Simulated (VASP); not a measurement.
# Native point defects of MoS2, part 11 of 23

Aim: formation energies of the vacancies and antisites of MoS2, in the two limits of its composition. The start is a cell from a database of measured crystal structures.

VASP 6.6.1, plane waves and PAW; the level of theory is named at each step.

So far. Step 11 (Relaxing the defect, 53 atoms, charge -2, defect Mo …): Levels at the Fermi energy are partly filled: the carrier is shared among close levels or spread over a band.

The database entry behind the starting cell differs from later determinations by our own check (about 0.3 % long), so it need not match the best structure at ambient conditions.

### Step 12. Relax the defect, with spin, charge -2, defect Mo vacancy

This step: PBE, spin-polarised, with small moments to start from; plane waves and PAW (Mo, S) (VASP 6.6.1).

This cell carries charge -2, set by NELECT and balanced by a uniform background.

Input file INCAR:

```
SYSTEM = Mo17S36
PREC = Normal
ENCUT = 300
EDIFF = 1E-05
NELM = 120
ISMEAR = 0
SIGMA = 0.05
LREAL = Auto
ALGO = Fast
GGA = PE
NELECT = 320
NBANDS = 200
ISPIN = 2
MAGMOM = 0 0 0 0 0 0 0 0 0 0 0 0 0 0 0 0 0 0 0 0 0 0 0 0 0 0 0.6 0 0.6 0 0 0 0 0 0 0 0 0 0 0 0 0 0 0 0.6 0 0 0.6 0 0 0 0 0
LASPH = .TRUE.
LMAXMIX = 4
LORBIT = 11
LWAVE = True
LCHARG = .FALSE.
NCORE = 8
IBRION = 2
NSW = 40
ISIF = 2
EDIFFG = -0.03
POTIM = 0.4
MAXMIX = 40
ISYM = 0
```

Input file POSCAR:

```
Mo17S36
1.0
    9.5509891260      0.0000000000      0.0000000000
   -4.7754945630      8.2713992145      0.0000000000
    0.0000000000      0.0000000000     13.7636035293
Mo S
17 36
Direct
    0.2180002134      0.4406070624      0.7501857253
    0.2165853937      0.7770604398      0.7496511263
    0.5569092400      0.1172764638      0.7500829342
    0.5562093914      0.4415717193      0.7497822101
    0.5554329042      0.7787550241      0.7498794030
    0.8932265847      0.1157440723      0.7499682447
    0.8891072970      0.4447165801      0.7498769945
    0.8920347873      0.7775669764      0.7495904893
    0.1110273158      0.2222186646      0.2499954855
    0.1112827375      0.5556510441      0.2500094963
    0.1109944653      0.8887991279      0.2500218765
    0.4443873605      0.2222083002      0.2500102977
    0.4443192686      0.5553602948      0.2500167494
    0.4443209402      0.8889673522      0.2500004432
    0.7777805987      0.2220116250      0.2500020270
    0.7777788880      0.5557780708      0.2500222186
    0.7780015961      0.8890046903      0.2500106865
    0.2220997715      0.1110573630      0.3636044448
    0.2221337554      0.4442944212      0.3636333552
    0.2221483648      0.7778590795      0.3636372553
    0.5555219383      0.1111445016      0.3635854773
    0.5555279293      0.4443874795      0.3636050100
    0.5556080648      0.7778155069      0.3634888108
    0.8889938331      0.1110901112      0.3636554923
    0.8888823601      0.4444358750      0.3634965738
    0.8889757404      0.7779135977      0.3636790388
    0.1085217744      0.2258136111      0.8642465637
    0.1104650875      0.5554887873      0.8629177777
    0.1079937254      0.8839376014      0.8625875906
    0.4516059014      0.2264187805      0.8638364564
    0.4434859549      0.5539126212      0.8625815920
    0.4424974130      0.8912437552      0.8623420054
    0.7789962461      0.2234821848      0.8630126646
    0.7781144489      0.5557958055      0.8626151807
    0.7802184877      0.8905722618      0.8625358635
    0.2220988890      0.1110331228      0.1363955674
    0.2221442596      0.4443011085      0.1363591908
    0.2221367440      0.7778522710      0.1363615692
    0.5555208009      0.1111479601      0.1363946103
    0.5555244821      0.4443839857      0.1364050931
    0.5556053934      0.7777969719      0.1365056141
    0.8889901307      0.1110766727      0.1363260363
    0.8888796787      0.4444482382      0.1365009078
    0.8889782375      0.7779040486      0.1363399131
    0.1093646187      0.2242323391      0.6372815414
    0.1105736717      0.5547600465      0.6369459807
    0.1071375000      0.8810413553      0.6350634712
    0.4511295767      0.2258437565      0.6361655576
    0.4431643383      0.5538199355      0.6372484574
    0.4426148756      0.8915034318      0.6375516953
    0.7786178391      0.2232055470      0.6369518444
    0.7779951477      0.5554521737      0.6368761721
    0.7800176469      0.8906846127      0.6370649668
```

Input file KPOINTS:

```
Automatic mesh
0
Gamma
2 2 1
0 0 0
```

Potentials, in the order of the species: Mo and S (PBE family, release 64).

Command:

```sh
mpirun -np 8 vasp_std
```

What it wrote:

```text
[... set-up lines as in an earlier step ...]
 entering main loop
       N       E                     dE             d eps       ncg     rms          rms(c)
DAV:   1     0.134528397575E+04    0.13453E+04   -0.10258E+05  3240   0.901E+02
DAV:   2    -0.249242015270E+03   -0.15945E+04   -0.15191E+04  4000   0.224E+02
DAV:   3    -0.388160039012E+03   -0.13892E+03   -0.13682E+03  3984   0.661E+01
DAV:   4    -0.393864050820E+03   -0.57040E+01   -0.56703E+01  4528   0.137E+01
DAV:   5    -0.394002228037E+03   -0.13818E+00   -0.13767E+00  4232   0.222E+00BRMIX: very serious problems
 the old and the new charge density differ
 old charge density:   318.00000 new  320.00000
    0.109E+02
RMM:   6    -0.371553050478E+03    0.22449E+02   -0.17150E+02  3445   0.183E+01    0.357E+01
RMM:   7    -0.367570853006E+03    0.39822E+01   -0.41281E+01  3224   0.109E+01    0.305E+01
RMM:   8    -0.365067574770E+03    0.25033E+01   -0.13437E+01  3224   0.677E+00    0.438E+00
RMM:   9    -0.365230215779E+03   -0.16264E+00   -0.51771E+00  3574   0.344E+00    0.421E+00
RMM:  10    -0.365024439013E+03    0.20578E+00   -0.11170E+00  3537   0.166E+00    0.302E+00
RMM:  11    -0.364986536215E+03    0.37903E-01   -0.46375E-01  3692   0.877E-01    0.183E+00
RMM:  12    -0.364954049577E+03    0.32487E-01   -0.28917E-01  3391   0.786E-01    0.986E-01
RMM:  13    -0.364942351523E+03    0.11698E-01   -0.48052E-02  3312   0.395E-01    0.554E-01
RMM:  14    -0.364941830208E+03    0.52131E-03   -0.22894E-02  3707   0.182E-01    0.316E-01
RMM:  15    -0.364942443437E+03   -0.61323E-03   -0.51191E-03  3798   0.864E-02    0.224E-01
RMM:  16    -0.364943232894E+03   -0.78946E-03   -0.20674E-03  3431   0.669E-02    0.161E-01
RMM:  17    -0.364943130645E+03    0.10225E-03   -0.82982E-04  3382   0.447E-02    0.974E-02
RMM:  18    -0.364943172164E+03   -0.41519E-04   -0.47513E-04  3665   0.269E-02    0.550E-02
RMM:  19    -0.364943226211E+03   -0.54047E-04   -0.15935E-04  3306   0.166E-02    0.369E-02
RMM:  20    -0.364943261098E+03   -0.34887E-04   -0.72664E-05  2823   0.125E-02    0.267E-02
RMM:  21    -0.364943267099E+03   -0.60011E-05   -0.35262E-05  2339   0.838E-03
   1 F= -.36494327E+03 E0= -.36493128E+03  d E =-.364943E+03  mag=     0.0127
 curvature:   0.00 expect dE= 0.000E+00 dE for cont linesearch  0.000E+00
 trial: gam= 0.00000 g(F)=  0.134E-03 g(S)=  0.000E+00 ort = 0.000E+00 (trialstep = 0.100E+01)
 search vector abs. value=  0.134E-03
 reached required accuracy - stopping structural energy minimisation
 writing wavefunctions
```

Wall time 66 s (8 MPI ranks of Intel Xeon 6975P-C (Granite Rapids), shared host); peak memory 1.5 GiB; 7.3 min of CPU time.

Parts of OUTCAR (step 12):

```text
NELECT = 320

 ion  position               nearest neighbor table
   1  0.218  0.441  0.750-  45 2.37  27 2.37  46 2.41  28 2.41  31 2.42  49 2.43   6 3.10   7 3.16
                             2 3.22   4 3.23   5 3.23
   2  0.217  0.777  0.750-  29 2.36  47 2.37  46 2.41  28 2.41  50 2.42  32 2.43   8 3.10   7 3.15
                             1 3.22   5 3.23   3 3.25
   3  0.557  0.117  0.750-  30 2.37  48 2.37  51 2.41  33 2.41  32 2.43  50 2.43   4 3.10   7 3.15
                             6 3.22   5 3.23   2 3.25
   4  0.556  0.442  0.750-  48 2.37  30 2.37  52 2.40  34 2.40  49 2.42  31 2.42   3 3.10   7 3.16
                             8 3.21   5 3.22   1 3.23
   5  0.555  0.779  0.750-  35 2.42  53 2.42  49 2.42  31 2.42  50 2.42  32 2.42   8 3.22   6 3.22
                             4 3.22   3 3.23   1 3.23   2 3.23
   6  0.893  0.116  0.750-  45 2.37  27 2.38  33 2.41  51 2.41  35 2.42  53 2.42   1 3.10   7 3.16
                             3 3.22   5 3.22   8 3.22
   7  0.889  0.445  0.750-  46 2.40  51 2.40  28 2.40  33 2.40  34 2.40  52 2.41   3 3.15   2 3.15
                             1 3.16   6 3.16   4 3.16   8 3.17
   8  0.892  0.778  0.750-  29 2.37  47 2.38  52 2.40  34 2.41  53 2.42  35 2.42   2 3.10   7 3.17
                             4 3.21   5 3.22   6 3.22
   9  0.111  0.222  0.250-  24 2.41  19 2.41  37 2.41  42 2.41  18 2.41  36 2.41  17 3.18  15 3.18
                            13 3.18  10 3.18  12 3.18  11 3.18
  10  0.111  0.556  0.250-  25 2.41  19 2.41  20 2.41  38 2.41  43 2.41  37 2.41  14 3.18  13 3.18
                            11 3.18   9 3.18  16 3.19  15 3.19
  11  0.111  0.889  0.250-  26 2.41  20 2.41  44 2.41  38 2.41  18 2.41  36 2.41  17 3.18  16 3.18
                            14 3.18  10 3.18  12 3.18   9 3.18
  12  0.444  0.222  0.250-  21 2.41  22 2.41  40 2.41  39 2.41  18 2.41  36 2.41  13 3.18  14 3.18
                             9 3.18  11 3.18  16 3.19  15 3.19
  13  0.444  0.555  0.250-  22 2.41  40 2.41  19 2.41  37 2.41  23 2.41  41 2.41  10 3.18  12 3.18
[...]
52  0.778  0.555  0.637-   4 2.40   8 2.40   7 2.41
  53  0.780  0.891  0.637-   5 2.42   8 2.42   6 2.42

 E-fermi :   4.8599

 spin component 1
 k-point     1 :       0.0000    0.0000    0.0000
  band No.  band energies     occupation
    ...
    155       3.8247      1.00000
    156       3.8287      1.00000
    157       3.9465      1.00000
    158       4.7547      0.99853
    159       4.7614      0.99733
    160       4.8832      0.25515
    161       4.8832      0.25498
    162       5.0216      0.00000
    163       5.0556      0.00000
    164       5.0874      0.00000
    ...

 k-point     2 :       0.5000    0.0000    0.0000
  band No.  band energies     occupation
    ...
    156       3.8883      1.00000
    157       3.9089      1.00000
    158       4.2082      1.00000
    159       4.7248      0.99993
    160       4.7309      0.99987
    161       4.8857      0.23287
    162       5.1139      0.00000
    163       5.1456      0.00000
    164       5.2694      0.00000
    165       5.4040      0.00000
    ...

  Total       23.1641452     23.3642250     15.5836438      0.2028913      0.0064955     -0.0230124
  in kB       34.1324430     34.4272613     22.9625497      0.2989610      0.0095711     -0.0339089
  external PRESSURE =      30.5074180 kB  Pullay stress =       0.0000000 kB

 POSITION                                       TOTAL-FORCE (eV/Angst)
 -----------------------------------------------------------------------------------
     -0.02200      3.64444     10.32526         0.001226      0.000964      0.011632
     -1.64224      6.42738     10.31790        -0.001066      0.002096     -0.009316
      4.75898      0.97004     10.32384        -0.000042     -0.004305     -0.003887
      3.20363      3.65242     10.31971         0.001389      0.007599      0.009269
      1.58599      6.44139     10.32104         0.000589     -0.010092      0.001303
      7.97846      0.95737     10.32227        -0.007486      0.000451      0.005173
      6.36811      3.67843     10.32101         0.000871     -0.000484      0.000108
      4.80655      6.43157     10.31707         0.004628     -0.003365     -0.003530
     -0.00078      1.83806      3.44084        -0.000882     -0.002145     -0.002995
     -1.59065      4.59601      3.44103         0.000092     -0.000019     -0.005086
     -3.18435      7.35161      3.44120        -0.000407     -0.000581     -0.004837
      3.18318      1.83797      3.44104         0.000265      0.000610     -0.005188
      1.59157      4.59361      3.44113        -0.000440      0.000071     -0.004838
     -0.00155      7.35300      3.44091        -0.000322      0.000071     -0.004988
      6.36836      1.83635      3.44093        -0.000707      0.000296     -0.005657
      4.77444      4.59706      3.44121         0.000073     -0.000323     -0.006164
      3.18525      7.35331      3.44105        -0.000512     -0.000041     -0.005311
      1.59092      0.91860      5.00451        -0.000438      0.000205      0.001549
     -0.00013      3.67494      5.00491        -0.000145      0.000446      0.001753
     -1.59293      6.43398      5.00496         0.000393     -0.000493      0.002179
      4.77501      0.91932      5.00425        -0.000720      0.000558      0.002336
      3.18367      3.67571      5.00452        -0.000552     -0.000244      0.001626
      1.59215      6.43362      5.00292        -0.000906     -0.000528      0.002130
      7.96026      0.91887      5.00521        -0.000418      0.000068      0.001002
[...]
-----------------------------------------------------------------------------------
    total drift:                                0.023636      0.009737      0.005284

  FREE ENERGIE OF THE ION-ELECTRON SYSTEM (eV)
  ---------------------------------------------------
  free  energy   TOTEN  =      -364.9432670989 eV

  energy  without entropy=     -364.9192931710  energy(sigma->0) =     -364.93128013

 magnetization (x)
# of ion       s       p       d       tot
------------------------------------------
    1        0.000   0.000   0.001   0.001
    2        0.000   0.000   0.000   0.000
    3        0.000   0.000   0.000   0.000
    4        0.000   0.000   0.002   0.002
    5       -0.000  -0.000  -0.001  -0.001
    6        0.000   0.000   0.001   0.001
    7        0.000   0.000   0.000   0.000
    8        0.000   0.000   0.002   0.002
    9       -0.000  -0.000  -0.001  -0.001
   10       -0.000  -0.000  -0.001  -0.001
   11       -0.000  -0.000  -0.001  -0.001
   12       -0.000  -0.000  -0.001  -0.001
   13       -0.000  -0.000  -0.001  -0.001
   14       -0.000  -0.000  -0.001  -0.001
   15       -0.000  -0.000  -0.001  -0.001
   16       -0.000  -0.000  -0.001  -0.001
   17       -0.000  -0.000  -0.001  -0.001
   18        0.000   0.000   0.000   0.000
   19        0.000   0.000   0.000   0.000
   20        0.000   0.000   0.000   0.000
   21        0.000   0.000   0.000   0.000
   22        0.000   0.000   0.000   0.000
   23        0.000   0.000   0.000   0.000
[...]
--------------------------------------------------
tot         -0.000   0.003  -0.000   0.002

[... 6 parts as in an earlier step ...]

[... 9 further parts left out ...]
```

No atom moved by 0.005 Å in the relaxation.

Numbers from this step:

```yaml
electronic_cycles: 21
moment_of_the_cell_from_the_last_line_of_the_log: 0.01 μB
```

Spin moment in the PAW sphere by element, in μB:

```
element  atoms     mean  spread (r.m.s.)    least  largest
     Mo     17  -0.0002           0.0011  -0.0010   0.0020
      S     36   0.0001           0.0003   0.0000   0.0010
```

The atoms nearest the centre:

```
atom  distance (Å)  spin moment in the PAW sphere (μB)
 S45          2.43                              0.0010
 S29          2.44                              0.0010
 S48          2.46                              0.0010
 S27          2.46                              0.0000
 S30          2.46                              0.0000
 S47          2.47                              0.0000
 Mo2          3.16                              0.0000
 Mo6          3.16                              0.0010
 Mo1          3.17                              0.0010
 Mo3          3.17                              0.0000
 Mo8          3.17                              0.0020
 Mo4          3.17                              0.0020
 S50          3.95                              0.0000
 S32          3.96                              0.0000
```

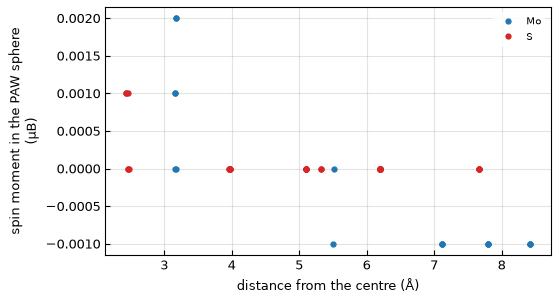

Spin moment in the PAW sphere against distance from the centre.

The start already met the threshold, so nothing moved, which says little where the restoring forces are soft.

The total moment is the log's last value; OUTCAR's line is one cycle older.

The 6 first neighbours (S) lie 2.41 Å from the site in the perfect crystal and 2.45 Å on average after the relaxation (+1.6 %).

Levels at the Fermi energy are partly filled: the carrier is shared among close levels or spread over a band.

### Step 13. Energies of this defect, 53 atoms, defect vacancy, element Mo

This step: point defect, PBE; plane waves and PAW (VASP 6.6.1).

This step runs nothing: it gathers the runs above.

Numbers from this step:

| Property | Result |
| --- | --- |
| formation energy of the neutral defect | 7.077 eV |
| gap of the host | 1.338 eV |
| dielectric constant in the correction | 10.59 |
| host formation enthalpy | -0.8627 eV/atom |

E_f is E(defect cell) less E(perfect cell), corrected for the atoms exchanged with their references. For charge q, q times the Fermi level (the perfect cell's valence-band top plus E_F) and an image-charge term are added.

References, in eV an atom: Mo -10.960 (crystal Im-3m) and S -4.119 (S8 molecule). They were run at the supercell's cutoff and functional, without U, and count each element from its own phase.

By charge state:

```
charge  formation energy, Fermi level at the valence-band top (eV)  of which image charge (eV)  shift of the far core potentials (eV)  moment (μB)  largest move from the displaced start (Å)
    -2                                                       8.348                       0.491                                 -0.645         0.02                                       0.08
    -1                                                       7.418                       0.123                                 -0.555        -0.50                                       0.07
     0                                                       7.077                       0.000                                 -0.204         2.49                                       0.09
```

The image-charge term is the point-charge Madelung energy over a dielectric constant of 10.59 (electrons and ions), scaled by 1 − (1 − 1/ε)/3. The potential shift aligns the single-particle levels and is not added to the energies; levels within 0.4 eV of an edge, or in cells whose shift exceeds 0.2 eV, are left out, since at this cell size they may be band states; some may be the defect's own. The shift reaches 0.65 eV here; since it is left out, levels between charges can be wrong by as much, and with them the order of the charges.

Levels between neighbouring charges run, above the valence-band top: (-1/-2) at 0.93 eV and (0/-1) at 0.34 eV. The gap of the perfect cell on its mesh is 1.34 eV; a level outside it means that one of its two charges is never the lower one for a Fermi level in the gap.

(Part 11 of 23 ends here.)

[Lines on the potential files, build, host, timing and source positions are cut from VASP's logs without a mark.]

[Logs are printed without paths, hosts, clocks, repeated set-up lines and the standing remarks that a program may print on its own settings, such as how far it seeks lower states.]

[Hosts, paths, dates, database ids (printed as entryN), source tags and the programs' standing remarks are cut or masked in the printed files.]

[Runs that stopped without an error message from VASP are left out.]

[In band tables of VASP the shares of atoms and orbitals are scaled to a sum of 1 inside the atoms' spheres.]
